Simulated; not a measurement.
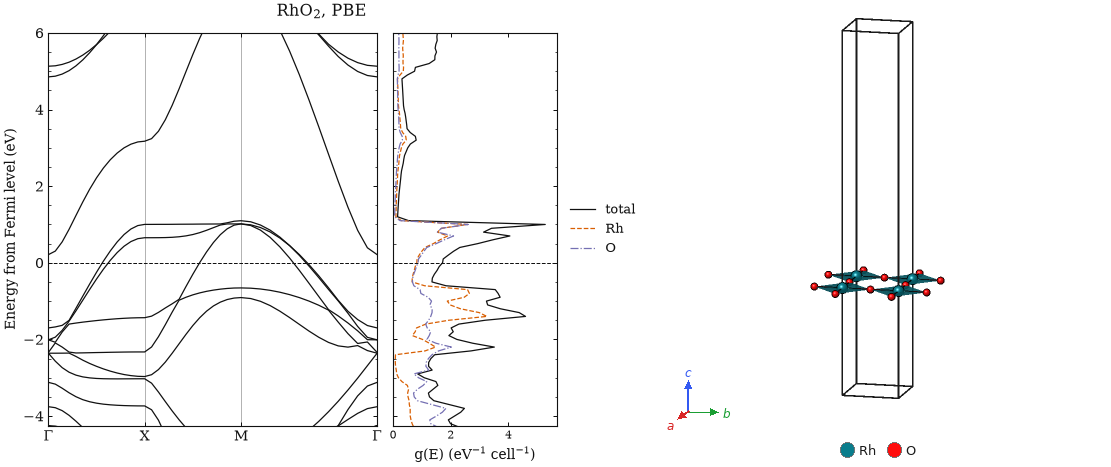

Band structure and density of states of RhO2 (sheet), 3 atoms in the cell, beside the structure. Computed with an electronic-structure code: DFT PBE, scalar-relativistic, plane waves, PAW, no spin polarisation, 12×12×1 k mesh, 420 eV cutoff, Gaussian smearing of 0.1 eV. Energies are counted from the Fermi level. The partial curves are projected on Löwdin-orthogonalised atomic shells.

A metal: 3 bands cross the Fermi level along this path. Bands cross the Fermi level on every line of the path. At X the nearest levels lie 1.43 eV below and 0.65 eV above the Fermi level. The density of states at the Fermi level is about 1.7 per eV and cell (mean within 0.25 eV), or 0.57 per atom.

The structure is an invented one, so it need not be a known or stable phase. The electron count is odd and the run has no spin polarisation, so a magnetic state may lie lower.

Time and hardware: the run behind this (3 atoms in its input, 3 SCF iterations) took 97 s on one thread of Arm Neoverse V1, with a peak memory of 0.53 GiB. The host was shared, and the program was a development build.
